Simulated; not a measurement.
This input was run:

```
crystal:
  lattice:
    - [5.6324246406, 0.0, 0.0]
    - [-2.8162123203, 4.8778228237, 0.0]
    - [0.0, 0.0, 23.108465475]
  atoms:
    - { symbol: Al, position: [0.3333333333, 0.1666666667, 0.3461934765] }
    - { symbol: Al, position: [0.3333333333, 0.6666666667, 0.3461934765] }
    - { symbol: Al, position: [0.8333333333, 0.1666666667, 0.3461934765] }
    - { symbol: Al, position: [0.8333333333, 0.6666666667, 0.3461934765] }
    - { symbol: Al, position: [0.6669280171, 0.3332599343, 0.4468034385] }
    - { symbol: Al, position: [0.6663319172, 0.8330719829, 0.4468034385] }
    - { symbol: Al, position: [0.1666666667, 0.3333333333, 0.4446766227] }
    - { symbol: Al, position: [0.1667400657, 0.8336680828, 0.4468034385] }
    - { symbol: Al, position: [0.001248595, 0.5002136066, 0.543824248] }
    - { symbol: Al, position: [-0.0002136066, 0.0010349884, 0.543824248] }
    - { symbol: Al, position: [0.4989650116, 0.498751405, 0.543824248] }
    - { symbol: Al, position: [0.5, 0.0, 0.5552476919] }
basis:
  ecutwfc: 420
kpoints:
  mp_grid: { grid: [4, 4, 1] }
hamiltonian:
  xc: pbe
  dispersion: d3bj
scf:
  occupations: { method: gaussian, width: 0.1 }
output:
  forces: true
  eigenvalues: true
  write_density: true
  volumetric_format: npy
efield:
  axis: 3
  dipole_correction: true
  ramp_width: 0.04
```

Launched with:
```bash
dft run input.yaml --threads 4 --pin off --max-ram 10240MiB --backend cpu --events-out ev --progress --plain --runs-dir out
```

What does the potential across the slab give for the work function?

The work function is 3.85 eV, the same on both faces. The two vacuum levels agree, so the slab has no net dipole along its normal. The outermost atoms are 4.8 Å apart, which leaves 18.3 Å of vacuum in a cell 23.1 Å high.

The atoms aren't at rest in this cell (largest force 0.5 eV/Å), so the relaxed material can differ.

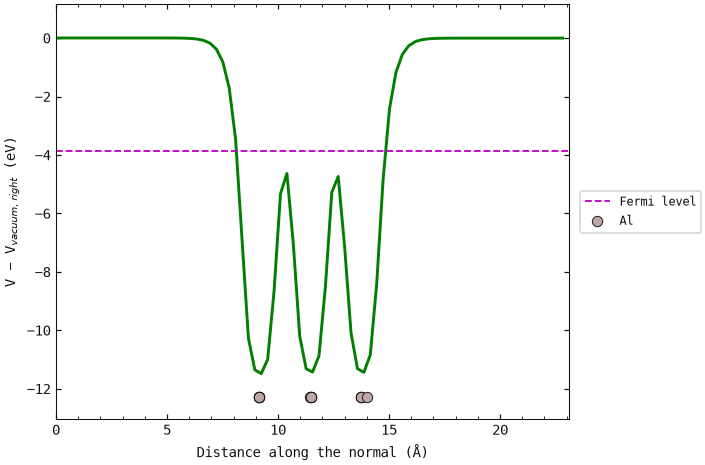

Plane-averaged electrostatic potential energy of an electron across the slab; circles at the bottom mark the heights of the atoms.

Time and hardware: the PBE+D3(BJ) single point behind this (12 atoms in its input) took 3.3 s of wall time on 4 threads of Intel Xeon Platinum 8488C (Sapphire Rapids), with a peak memory of 0.76 GiB. The host was shared, and the program was a development build.
